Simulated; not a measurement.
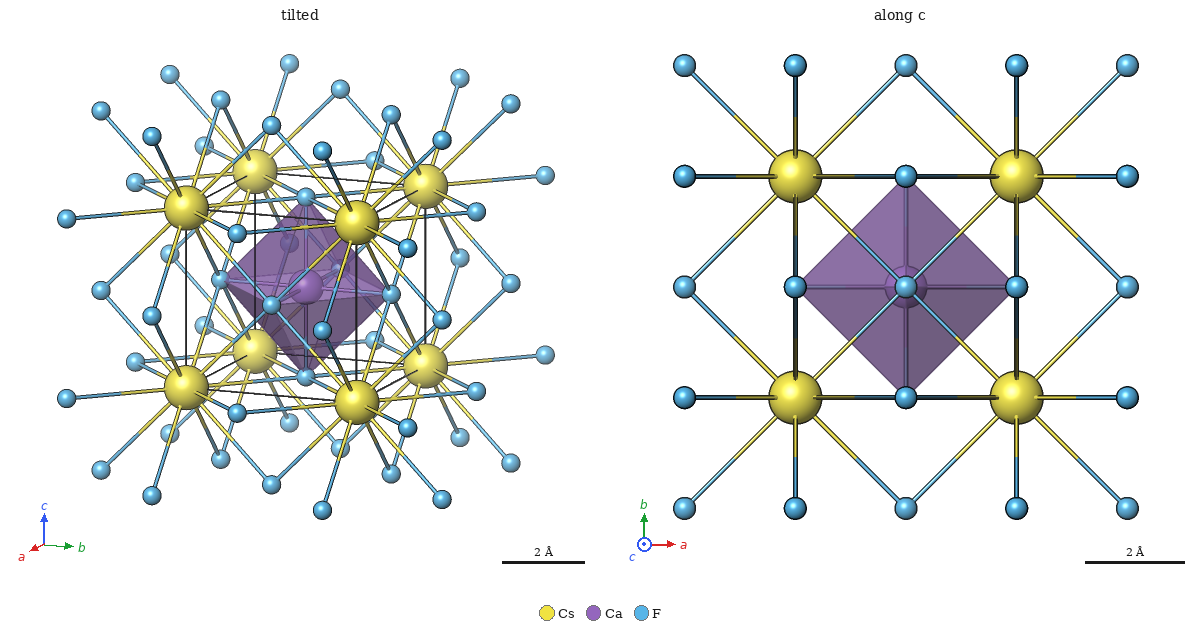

Drawn in the polyhedral manner and seen slightly off an axis and along the c axis. The edges of the conventional unit cell are marked. A few atoms beyond the faces are included.

CsCaF3, cubic perovskite, space group Pm-3m (No. 221), a = 4.516 Å, b = 4.516 Å, c = 4.516 Å, α = 90.00°, β = 90.00°, γ = 90.00°. The cell started as a structure listed in the Materials Project. Earlier steps of the study, as a rule a relaxation of our own, may have changed the cell and positions, so they can lie some per cent off the listed ones. An electronic-structure calculation with the program was run on it.

This one geometry was computed with an electronic-structure code (DFT, plane waves, PAW) at six levels of theory: PBE0, PBE, PBE with spin-orbit coupling, LDA, dielectric-dependent PBE0 (fraction 1/eps_inf of PBE) and HSE06. It was relaxed beforehand with r2SCAN.

> Which level gives the highest pressure at this volume, and what does that say about its equilibrium volume?

Highest: PBE (2.2 GPa) and PBE with spin-orbit coupling (2.2 GPa), which points to the largest equilibrium volume. Lowest, with the smallest volume: LDA (-4.0 GPa). Levels within 0.5 GPa of each other can't be told apart.

> How does the band gap change with the level of theory?

LDA: a gap of 6.85 eV, indirect; PBE with spin-orbit coupling: a gap of 7.17 eV, direct; PBE: a gap of 7.20 eV, indirect; HSE06: a gap of 9.24 eV, direct; PBE0: a gap of 9.99 eV, direct; dielectric-dependent PBE0 (fraction 1/eps_inf of PBE): a gap of 11.96 eV, direct.

> Collect the results in a table.

| level | cutoff (eV) | k-mesh of the run's cell | gap (eV) | pressure (GPa) |
| --- | --- | --- | --- | --- |
| PBE0 | 420 | 4×4×4 | 9.99 | 0.9 |
| PBE | 420 | 6×6×6 | 7.20 | 2.2 |
| PBE with spin-orbit coupling | 420 | 6×6×6 | 7.17 | 2.2 |
| LDA | 420 | 6×6×6 | 6.85 | -4.0 |
| dielectric-dependent PBE0 (fraction 1/eps_inf of PBE) | 420 | 4×4×4 | 11.96 | 0.1 |
| HSE06 | 420 | 4×4×4 | 9.24 | 1.1 |

Gaps are taken on the k-mesh or band path of each run.

Timing: 6 timed runs behind this (inputs of 5 atoms) needed 1.2 to 40 s of wall time each (median 19 s), on 4 threads of Arm Neoverse V2. Of these: LDA single point, 1.2 s; PBE band structure, 1.8 s; PBE0 single point, 30 s; HSE06 single point, 31 s. Launch command: `dft run input.yaml --threads 4 --pin off --max-ram 5529MiB --backend cpu --events-out ev --progress --plain --runs-dir out`. The times give a sense of scale, and aren't a controlled comparison. The hosts were shared, so the times are rough. The program was a development build.
